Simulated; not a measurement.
**C$_{7}$H$_{10}$N$_{2}$: molecular dynamics (part 1 of 3)**

C$_{7}$H$_{10}$N$_{2}$, computed with RKS r2SCAN/def2-SVP.

The geometry comes from this level: PBE0-D4/def2-TZVP. Figures and captions count atoms from 1; the log counts them from 0 in places.

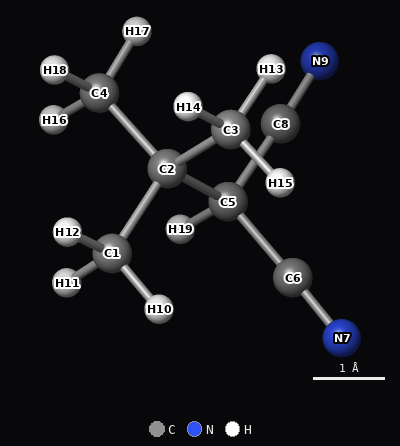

The input geometry (ball-and-stick view, seen at a tilt; atoms are numbered from 1 in the order of the input).

The input
```yaml
crystal:
  periodic: [false, false, false]
  atoms:
    - {symbol: C, position_ang: [0.153157, -0.476267, -1.622320]}
    - {symbol: C, position_ang: [0.057890, -0.296519, -0.111930]}
    - {symbol: C, position_ang: [1.448177, -0.208992, 0.503617]}
    - {symbol: C, position_ang: [-0.726230, -1.449995, 0.502327]}
    - {symbol: C, position_ang: [-0.730550, 1.024291, 0.167067]}
    - {symbol: C, position_ang: [-0.086715, 2.187844, -0.439842]}
    - {symbol: N, position_ang: [0.429974, 3.080623, -0.944414]}
    - {symbol: C, position_ang: [-0.929616, 1.254494, 1.596786]}
    - {symbol: N, position_ang: [-1.088609, 1.399100, 2.724805]}
    - {symbol: H, position_ang: [0.704479, 0.340767, -2.092398]}
    - {symbol: H, position_ang: [-0.838012, -0.531549, -2.081179]}
    - {symbol: H, position_ang: [0.676546, -1.407735, -1.846917]}
    - {symbol: H, position_ang: [1.397087, -0.072604, 1.586354]}
    - {symbol: H, position_ang: [1.995724, -1.132926, 0.306810]}
    - {symbol: H, position_ang: [2.021148, 0.618398, 0.078577]}
    - {symbol: H, position_ang: [-1.731331, -1.520757, 0.077133]}
    - {symbol: H, position_ang: [-0.817796, -1.344745, 1.585383]}
    - {symbol: H, position_ang: [-0.211404, -2.390970, 0.298527]}
    - {symbol: H, position_ang: [-1.723928, 0.927532, -0.288403]}
basis:
  gaussian: {orbitals: def2-SVP}
hamiltonian: {xc: {name: r2SCAN}}
md: {timestep: 0.5 fs, n_steps: 30, ensemble: nvt_langevin, temperature: 1000, initial_velocities: maxwell_boltzmann, friction: 0.01, seed: 11}
```

Hardware: 2 CPU threads, shared host.

Launch command:
```bash
dft run in.yaml --threads 2 --pin off --events-out ev --progress --plain --max-ram 32768MiB --backend cuda --devices 0, --max-vram 18GiB
```

What the program printed
```
Functional definition: r2SCAN
  name "r2SCAN"
  cite "Furness, Kaplan, Ning, Perdew & Sun, J. Phys. Chem. Lett. 11, 8208 (2020) doi:10.1021/acs.jpclett.0c02405"
  cite "Furness, Kaplan, Ning, Perdew & Sun, J. Phys. Chem. Lett. 11, 9248 (2020) doi:10.1021/acs.jpclett.0c03077"
  parent r2scan
  parameter k0 = 0.174
  parameter k1 = 0.065
  parameter a1 = 4.9479
  exchange = r2scan_x(k0 = k0, k1 = k1, a1 = a1)
  correlation = r2scan_c
2030 factors; their error is unknown
mean field evaluation 1: about -10372.3109 eV, gradient 7.9e1 eV
mean field evaluation 2: about -10352.6160 eV, gradient 1.2e2 eV
mean field evaluation 4: about -10386.9944 eV, gradient 7.9e0 eV
mean field evaluation 8: about -10387.1542 eV, gradient 2.1e-1 eV
mean field evaluation 16: about -10387.0613 eV, gradient 2.4e-3 eV
mean field -10387.06129890 eV, -381.7174621316 hartree, gradient 1.8e-5 eV, S^2 0.000000; 0 other end points of the search recorded, 0 dependent functions left out
the calculation of the forces begins
reference -10387.06130906 eV, -381.7174625048 hartree; 33, 33 occupied and 143, 143 virtual orbitals, 2030 factors
md step     0: t =     0.00 fs  T =   947.4 K  F+E_penalty+E_count = -10387.06129890 eV  E_kin = 2.326680 eV  (32 SCF iters)
these checks for a lower state are left out or cut short: starts, cluster_reference, orbital_swaps, neighbouring_geometries, increment
2030 factors; their error is unknown
mean field -10387.04204164 eV, -381.7167544404 hartree, gradient 8.1e-6 eV, S^2 0.000000; 0 other end points of the search recorded, 0 dependent functions left out
the calculation of the forces begins
reference -10387.04205183 eV, -381.7167548147 hartree; 33, 33 occupied and 143, 143 virtual orbitals, 2030 factors
md step     1: t =     0.50 fs  T =   949.3 K  F+E_penalty+E_count = -10387.04204164 eV  E_kin = 2.331346 eV  (34 SCF iters)
[... from here on the SCF iterations and repeated set-up lines of each step are left out, up to the last step ...]
md step     2: t =     1.00 fs  T =   919.3 K  F+E_penalty+E_count = -10386.95083093 eV  E_kin = 2.257632 eV  (34 SCF iters)
md step     3: t =     1.50 fs  T =   841.4 K  F+E_penalty+E_count = -10386.81502916 eV  E_kin = 2.066464 eV  (34 SCF iters)
md step     4: t =     2.00 fs  T =   755.2 K  F+E_penalty+E_count = -10386.66666262 eV  E_kin = 1.854746 eV  (34 SCF iters)
md step     5: t =     2.50 fs  T =   708.2 K  F+E_penalty+E_count = -10386.53004321 eV  E_kin = 1.739303 eV  (34 SCF iters)
md step     6: t =     3.00 fs  T =   671.2 K  F+E_penalty+E_count = -10386.41436051 eV  E_kin = 1.648454 eV  (34 SCF iters)
md step     7: t =     3.50 fs  T =   611.7 K  F+E_penalty+E_count = -10386.32232086 eV  E_kin = 1.502402 eV  (33 SCF iters)
md step     8: t =     4.00 fs  T =   581.5 K  F+E_penalty+E_count = -10386.25620863 eV  E_kin = 1.428090 eV  (34 SCF iters)
md step     9: t =     4.50 fs  T =   561.5 K  F+E_penalty+E_count = -10386.21030737 eV  E_kin = 1.378952 eV  (34 SCF iters)
md step    10: t =     5.00 fs  T =   560.5 K  F+E_penalty+E_count = -10386.16400836 eV  E_kin = 1.376449 eV  (34 SCF iters)
md step    11: t =     5.50 fs  T =   526.5 K  F+E_penalty+E_count = -10386.09986070 eV  E_kin = 1.292989 eV  (34 SCF iters)
md step    12: t =     6.00 fs  T =   495.9 K  F+E_penalty+E_count = -10386.01916688 eV  E_kin = 1.217782 eV  (34 SCF iters)
md step    13: t =     6.50 fs  T =   462.3 K  F+E_penalty+E_count = -10385.92960714 eV  E_kin = 1.135265 eV  (34 SCF iters)
md step    14: t =     7.00 fs  T =   435.6 K  F+E_penalty+E_count = -10385.84779777 eV  E_kin = 1.069875 eV  (34 SCF iters)
md step    15: t =     7.50 fs  T =   421.8 K  F+E_penalty+E_count = -10385.79703459 eV  E_kin = 1.035840 eV  (34 SCF iters)
md step    16: t =     8.00 fs  T =   425.9 K  F+E_penalty+E_count = -10385.79004711 eV  E_kin = 1.045899 eV  (34 SCF iters)
md step    17: t =     8.50 fs  T =   432.7 K  F+E_penalty+E_count = -10385.83636387 eV  E_kin = 1.062784 eV  (34 SCF iters)
md step    18: t =     9.00 fs  T =   486.6 K  F+E_penalty+E_count = -10385.92692498 eV  E_kin = 1.195085 eV  (34 SCF iters)
md step    19: t =     9.50 fs  T =   523.9 K  F+E_penalty+E_count = -10386.02277729 eV  E_kin = 1.286783 eV  (34 SCF iters)
md step    20: t =    10.00 fs  T =   547.7 K  F+E_penalty+E_count = -10386.10678665 eV  E_kin = 1.345167 eV  (34 SCF iters)
md step    21: t =    10.50 fs  T =   574.1 K  F+E_penalty+E_count = -10386.16945393 eV  E_kin = 1.409961 eV  (34 SCF iters)
md step    22: t =    11.00 fs  T =   607.7 K  F+E_penalty+E_count = -10386.20141255 eV  E_kin = 1.492517 eV  (34 SCF iters)
md step    23: t =    11.50 fs  T =   599.1 K  F+E_penalty+E_count = -10386.20467849 eV  E_kin = 1.471442 eV  (34 SCF iters)
md step    24: t =    12.00 fs  T =   588.5 K  F+E_penalty+E_count = -10386.18327586 eV  E_kin = 1.445236 eV  (34 SCF iters)
md step    25: t =    12.50 fs  T =   615.4 K  F+E_penalty+E_count = -10386.15197342 eV  E_kin = 1.511502 eV  (34 SCF iters)
md step    26: t =    13.00 fs  T =   589.8 K  F+E_penalty+E_count = -10386.13447063 eV  E_kin = 1.448506 eV  (34 SCF iters)
md step    27: t =    13.50 fs  T =   608.5 K  F+E_penalty+E_count = -10386.13825509 eV  E_kin = 1.494444 eV  (34 SCF iters)
md step    28: t =    14.00 fs  T =   614.1 K  F+E_penalty+E_count = -10386.16292580 eV  E_kin = 1.508164 eV  (34 SCF iters)
md step    29: t =    14.50 fs  T =   621.0 K  F+E_penalty+E_count = -10386.20299903 eV  E_kin = 1.525231 eV  (34 SCF iters)
these checks for a lower state are left out or cut short: starts, cluster_reference, orbital_swaps, neighbouring_geometries, increment
2030 factors; their error is unknown
mean field -10386.24225538 eV, -381.6873628375 hartree, gradient 1.0e-5 eV, S^2 0.000000; 0 other end points of the search recorded, 0 dependent functions left out
the calculation of the forces begins
reference -10386.24226570 eV, -381.6873632167 hartree; 33, 33 occupied and 143, 143 virtual orbitals, 2030 factors
2030 factors; their error is unknown
mean field evaluation 256: about -10386.3308 eV, gradient 3.8e-1 eV
mean field -10386.24225538 eV, -381.6873628375 hartree, gradient 1.9e-5 eV, S^2 0.000000; 1 other end points of the search recorded, 0 dependent functions left out
the calculation of the forces begins
reference -10386.24226570 eV, -381.6873632167 hartree; 33, 33 occupied and 143, 143 virtual orbitals, 2030 factors
md step    30: t =    15.00 fs  T =   633.1 K  F+E_penalty+E_count = -10386.24225538 eV  E_kin = 1.554833 eV  (33 SCF iters)
```

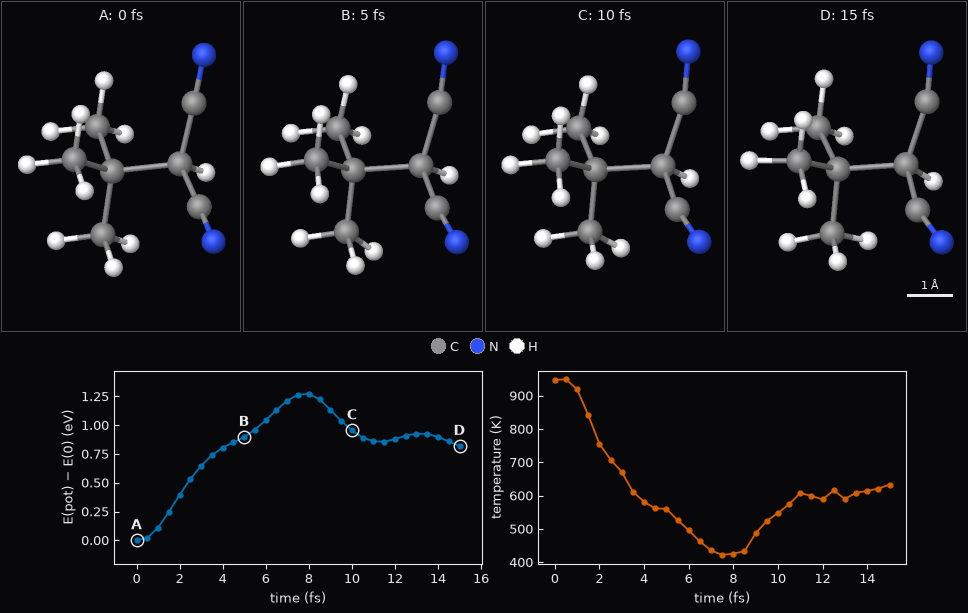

Frames of the molecular dynamics (ball-and-stick, seen at a tilt) above the curves, on which the letters mark them. The trajectory kept here has 31 frames over 15 fs. The temperature starts at 947 K, ranges from 422 to 949 K and averages 556 K over the second half. The potential energy ends 0.819 eV above its first value. After an unweighted best fit of the last frame on the first, the root-mean-square displacement is 0.18 Å, and H11 has moved furthest (0.32 Å).

```
Total energy: -10386.24226570 eV, -381.6873632167 hartree
Atom 0 at     0.205422    -0.375584    -1.573653 Å, force     0.261550     0.591112    -0.206341 eV/Å
Atom 1 at     0.092177    -0.286705    -0.066256 Å, force    -0.297832    -1.437260     0.858857 eV/Å
Atom 2 at     1.518209    -0.090055     0.517816 Å, force     0.392252    -1.391275    -0.699987 eV/Å
Atom 3 at    -0.605823    -1.622807     0.436673 Å, force    -0.533067     1.193795     1.024462 eV/Å
Atom 4 at    -0.784607     0.993790     0.134948 Å, force    -0.746045     0.419071     0.588667 eV/Å
Atom 5 at    -0.031705     2.120050    -0.493505 Å, force    -1.380211     1.280197     0.412461 eV/Å
Atom 6 at     0.246399     3.162837    -0.944940 Å, force     0.344141    -0.839816     0.164474 eV/Å
Atom 7 at    -1.126029     1.325514     1.617541 Å, force     0.949152    -1.037540    -3.282978 eV/Å
Atom 8 at    -1.219392     1.372834     2.766752 Å, force    -0.299421     0.255981     1.061848 eV/Å
Atom 9 at     0.861439     0.467566    -1.888585 Å, force    -0.463603    -0.344194    -0.434714 eV/Å
Atom 10 at    -0.821680    -0.267832    -1.973020 Å, force     0.433343    -0.204163    -0.495380 eV/Å
Atom 11 at     0.681385    -1.306476    -1.890519 Å, force    -0.052498    -0.248881    -0.118295 eV/Å
Atom 12 at     1.620201     0.161009     1.564027 Å, force    -0.503986     0.377279     0.750642 eV/Å
Atom 13 at     2.123415    -1.056517     0.442326 Å, force    -0.690782     0.970774    -0.307638 eV/Å
Atom 14 at     2.026502     0.687792    -0.077488 Å, force     0.132706    -0.086947     0.158132 eV/Å
Atom 15 at    -1.621940    -1.823293    -0.056114 Å, force     1.346573     0.208269     0.425157 eV/Å
Atom 16 at    -0.764022    -1.593790     1.555210 Å, force    -0.113927     0.195486    -0.783283 eV/Å
Atom 17 at     0.099616    -2.456107     0.322835 Å, force    -0.113022    -0.126029    -0.507313 eV/Å
Atom 18 at    -1.753915     0.879611    -0.518937 Å, force     1.334676     0.224140     1.391227 eV/Å
Dipole moment:     0.000904    -0.845998    -0.428800 e Å
```

Trajectory as extended XYZ (Å, eV, eV/Å), 31 frames, from step=0 to step=30
```
19
Properties=species:S:1:pos:R:3:forces:R:3 step=0 time_fs=0.0 energy=-10387.06130 temperature=947.4
C     0.1532   -0.4763   -1.6223   -0.0131   0.0026   0.0665
C     0.0579   -0.2965   -0.1119    0.0250  -0.0947  -0.0330
C     1.4482   -0.2090    0.5036   -0.0807   0.0016  -0.0326
C    -0.7262   -1.4500    0.5023    0.0293   0.0495  -0.0359
C    -0.7306    1.0243    0.1671    0.1592   0.1025   0.1128
C    -0.0867    2.1878   -0.4398   -0.7118  -1.1153   0.6305
N     0.4300    3.0806   -0.9444    0.7867   1.3374  -0.7541
C    -0.9296    1.2545    1.5968    0.1489  -0.1623  -1.4489
N    -1.0886    1.3991    2.7248   -0.2276   0.2143   1.6965
H     0.7045    0.3408   -2.0924    0.1573   0.2276  -0.1410
H    -0.8380   -0.5315   -2.0812   -0.2698  -0.0121  -0.1332
H     0.6765   -1.4077   -1.8469    0.1495  -0.2642  -0.0756
H     1.3971   -0.0726    1.5864   -0.0086   0.0389   0.3135
H     1.9957   -1.1329    0.3068    0.1668  -0.2589  -0.0496
H     2.0211    0.6184    0.0786    0.1707   0.2375  -0.1197
H    -1.7313   -1.5208    0.0771   -0.2794  -0.0227  -0.1100
H    -0.8178   -1.3447    1.5854   -0.0288   0.0217   0.3085
H    -0.2114   -2.3910    0.2985    0.1396  -0.2750  -0.0519
H    -1.7239    0.9275   -0.2884   -0.3132  -0.0285  -0.1427
19
Properties=species:S:1:pos:R:3:forces:R:3 step=1 time_fs=0.5 energy=-10387.04204 temperature=949.3
C     0.1529   -0.4731   -1.6144    0.5747   0.1674  -0.2892
C     0.0524   -0.3048   -0.1127    0.3880   0.3904   0.0340
C     1.4514   -0.2031    0.5078    0.2029  -0.3884  -0.9574
C    -0.7189   -1.4506    0.4979   -0.4287  -0.3969  -0.2366
C    -0.7271    1.0225    0.1613   -0.7301  -0.0409   0.2034
C    -0.0824    2.1797   -0.4425   -0.3220  -0.3791   0.2536
N     0.4260    3.0864   -0.9441    0.4536   0.7408  -0.4236
C    -0.9376    1.2590    1.5999    0.2478  -0.2566  -1.8853
N    -1.0920    1.3980    2.7287   -0.2522   0.2291   1.7783
H     0.7102    0.3515   -2.0897    0.0322  -0.0543   0.0624
H    -0.8173   -0.5217   -2.0938   -0.6593  -0.0459  -0.2032
H     0.6752   -1.4061   -1.8408    0.1631  -0.2186  -0.0878
H     1.4073   -0.0695    1.5756   -0.0390   0.1174   0.8481
H     2.0013   -1.1400    0.2988   -0.0554   0.1217   0.0901
H     2.0391    0.6183    0.0656   -0.0855   0.0271   0.0309
H    -1.7349   -1.5403    0.0667    0.1085   0.0827   0.0824
H    -0.8085   -1.3269    1.5752   -0.0781  -0.0722   0.4501
H    -0.2068   -2.4006    0.2923    0.0908  -0.0557   0.0537
H    -1.7429    0.9306   -0.3076    0.3886   0.0321   0.1959
19
Properties=species:S:1:pos:R:3:forces:R:3 step=2 time_fs=1.0 energy=-10386.95083 temperature=919.3
C     0.1527   -0.4696   -1.6062    1.0551   0.3311  -0.6708
C     0.0471   -0.3127   -0.1132    0.7427   0.8796   0.0843
C     1.4548   -0.1970    0.5113    0.4502  -0.6909  -1.7951
C    -0.7117   -1.4513    0.4930   -0.8669  -0.8410  -0.2949
C    -0.7234    1.0212    0.1553   -1.4928  -0.1972   0.3563
C    -0.0785    2.1714   -0.4453    0.0571   0.3809  -0.1244
N     0.4213    3.0918   -0.9444    0.1413   0.1434  -0.1050
C    -0.9464    1.2636    1.6027    0.3457  -0.3332  -2.2020
N    -1.0950    1.3967    2.7331   -0.2662   0.2320   1.7731
H     0.7158    0.3621   -2.0873   -0.0797  -0.3089   0.2562
H    -0.7991   -0.5104   -2.1065   -0.9587  -0.0796  -0.2487
H     0.6743   -1.4032   -1.8344    0.1821  -0.2013  -0.1076
H     1.4157   -0.0673    1.5674   -0.0547   0.1877   1.3116
H     2.0062   -1.1453    0.2903   -0.2280   0.4368   0.2165
H     2.0560    0.6209    0.0532   -0.3441  -0.1926   0.1971
H    -1.7374   -1.5593    0.0545    0.4537   0.1915   0.2683
H    -0.7988   -1.3090    1.5676   -0.1312  -0.1736   0.4851
H    -0.2029   -2.4111    0.2881    0.0529   0.1604   0.1433
H    -1.7601    0.9332   -0.3249    0.9414   0.0747   0.4567
19
Properties=species:S:1:pos:R:3:forces:R:3 step=3 time_fs=1.5 energy=-10386.81503 temperature=841.4
C     0.1529   -0.4661   -1.5977    1.3443   0.4717  -1.1078
C     0.0425   -0.3203   -0.1137    1.0659   1.3759   0.1348
C     1.4580   -0.1908    0.5144    0.6448  -0.9528  -2.4530
C    -0.7044   -1.4524    0.4879   -1.2430  -1.2755  -0.2557
C    -0.7206    1.0203    0.1493   -2.0797  -0.3595   0.5540
C    -0.0745    2.1638   -0.4474    0.3946   1.1136  -0.4902
N     0.4161    3.0971   -0.9453   -0.1347  -0.4280   0.1927
C    -0.9555    1.2683    1.6050    0.4281  -0.3978  -2.4103
N    -1.0982    1.3952    2.7374   -0.2695   0.2265   1.6976
H     0.7215    0.3708   -2.0840   -0.1596  -0.5033   0.4190
H    -0.7838   -0.4988   -2.1208   -1.1120  -0.1029  -0.2260
H     0.6726   -1.3992   -1.8284    0.2207  -0.2260  -0.1315
H     1.4235   -0.0658    1.5625   -0.0664   0.2415   1.6578
H     2.0102   -1.1490    0.2832   -0.3574   0.6815   0.3231
H     2.0730    0.6232    0.0437   -0.5729  -0.3622   0.3354
H    -1.7380   -1.5777    0.0428    0.7215   0.2979   0.4223
H    -0.7886   -1.2922    1.5610   -0.1834  -0.2775   0.4748
H    -0.1992   -2.4219    0.2846    0.0232   0.3677   0.2202
H    -1.7738    0.9345   -0.3408    1.3355   0.1094   0.6428
19
Properties=species:S:1:pos:R:3:forces:R:3 step=4 time_fs=2.0 energy=-10386.66666 temperature=755.2
C     0.1534   -0.4626   -1.5891    1.4706   0.5686  -1.6136
C     0.0386   -0.3275   -0.1144    1.3383   1.8762   0.2031
C     1.4614   -0.1847    0.5165    0.7731  -1.2103  -2.8447
C    -0.6975   -1.4534    0.4830   -1.5820  -1.6574  -0.1410
C    -0.7189    1.0194    0.1435   -2.4804  -0.5002   0.7663
C    -0.0699    2.1570   -0.4490    0.6396   1.7283  -0.7957
N     0.4110    3.1020   -0.9465   -0.3427  -0.9095   0.4384
C    -0.9644    1.2728    1.6065    0.4901  -0.4462  -2.4796
N    -1.1019    1.3934    2.7417   -0.2602   0.2115   1.5287
H     0.7275    0.3781   -2.0798   -0.2173  -0.6564   0.5537
H    -0.7709   -0.4880   -2.1374   -1.1244  -0.1145  -0.1249
H     0.6701   -1.3954   -1.8217    0.2680  -0.2599  -0.1590
H     1.4317   -0.0624    1.5607   -0.0789   0.2664   1.8364
H     2.0143   -1.1511    0.2778   -0.4570   0.8633   0.4117
H     2.0897    0.6227    0.0379   -0.7427  -0.4386   0.4075
H    -1.7376   -1.5951    0.0326    0.9311   0.4010   0.5478
H    -0.7783   -1.2773    1.5559   -0.2293  -0.3796   0.4261
H    -0.1958   -2.4305    0.2808    0.0176   0.5154   0.2815
H    -1.7834    0.9338   -0.3538    1.5864   0.1419   0.7573
```

The run behind this (19 atoms in its input) took 41 s (wall time) on one NVIDIA H100 GPU, with 2 threads of AMD EPYC 7R13. The machine and GPU were shared, so the time is rough. The program was a development build.
